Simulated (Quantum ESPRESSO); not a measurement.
# Neighbours in DyNi₅, shell by shell

DyNi₅ (space group P6/mmm, No. 191); a = 4.803 Å and c = 3.894 Å. Cell and atoms were relaxed with PBEsol in Quantum ESPRESSO.

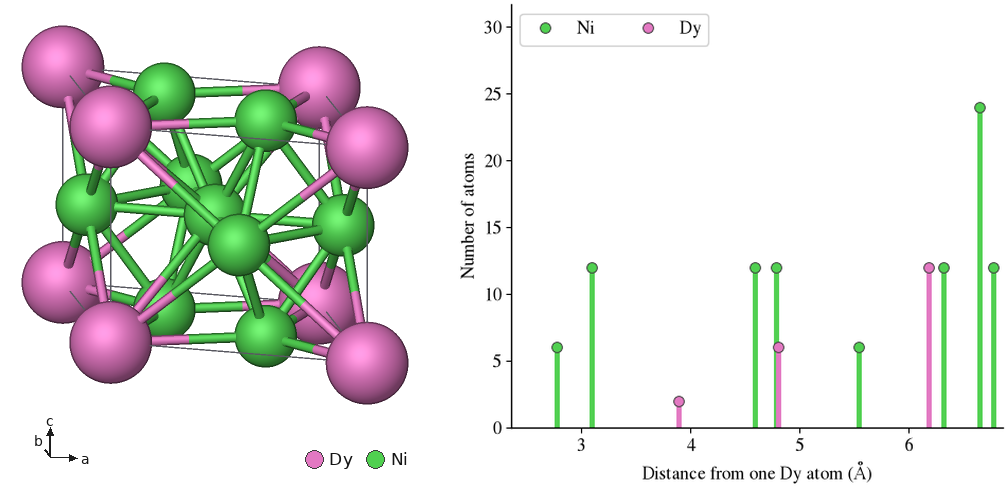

Counting outward from one Dy, the atoms come in shells: 6 Ni at 2.77 Å, 12 Ni at 3.09 Å, 2 Dy at 3.89 Å and 12 Ni at 4.59 Å. A pair distribution function has its peaks at these distances, each broadened by the atoms' motion. The nearest other Dy atoms lie 3.89 Å away, 1.40 times as far as the first shell.

| distance (Å) | element | atoms |
| --- | --- | --- |
| 2.773 | Ni | 6 |
| 3.092 | Ni | 12 |
| 3.894 | Dy | 2 |
| 4.592 | Ni | 12 |
| 4.781 | Ni | 12 |
| 4.803 | Dy | 6 |
| 5.546 | Ni | 6 |
| 6.183 | Dy | 12 |
| 6.316 | Ni | 12 |
| 6.645 | Ni | 24 |
| 6.776 | Ni | 12 |

The run (Quantum ESPRESSO's pw.x, cell relaxation, PBEsol, spin-polarised, DyNi5, 6 atoms, k-mesh 6×6×6, cutoff 1333.4 eV) took 13 min on 4 MPI ranks of Arm Neoverse V2, shared host.

[This study's Quantum ESPRESSO runs used version 7.5.]
